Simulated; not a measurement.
# Neighbours in CaRu₂P₂, shell by shell

CaRu₂P₂ in the tetragonal space group I4/mmm, a = 4.045 Å and c = 9.866 Å. Cell and atoms were relaxed with r²SCAN.

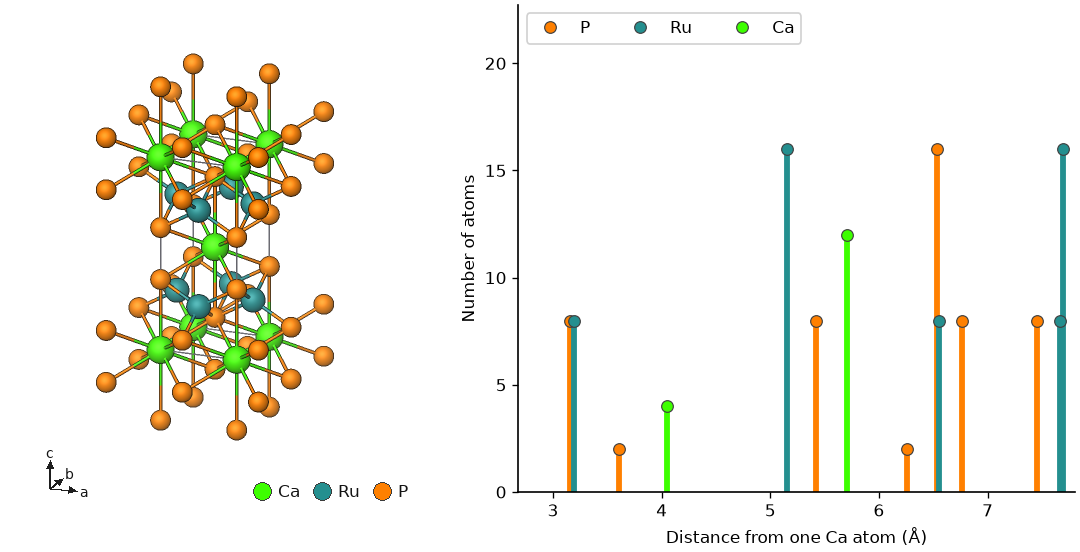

Counting outward from one Ca, the atoms come in shells: 8 P at 3.15 Å, 8 Ru at 3.19 Å, 2 P at 3.60 Å and 4 Ca at 4.05 Å. A pair distribution function has its peaks at these distances, each broadened by the atoms' motion. The nearest other Ca atoms lie 4.05 Å away, 1.28 times as far as the first shell.

| distance (Å) | element | atoms |
| --- | --- | --- |
| 3.154 | P | 8 |
| 3.190 | Ru | 8 |
| 3.604 | P | 2 |
| 4.045 | Ca | 4 |
| 5.152 | Ru | 16 |
| 5.418 | P | 8 |
| 5.709 | Ca | 12 |
| 6.262 | P | 2 |
| 6.533 | P | 16 |
| 6.550 | Ru | 8 |
| 6.762 | P | 8 |
| 7.455 | P | 8 |
| 7.671 | Ru | 8 |
| 7.699 | Ru | 16 |

The run (cell relaxation, r2SCAN, CaP2Ru2, 5 atoms, k-mesh 10×10×10, cutoff 500 eV) took 17 s on 8 threads of Arm Neoverse V2, shared host.
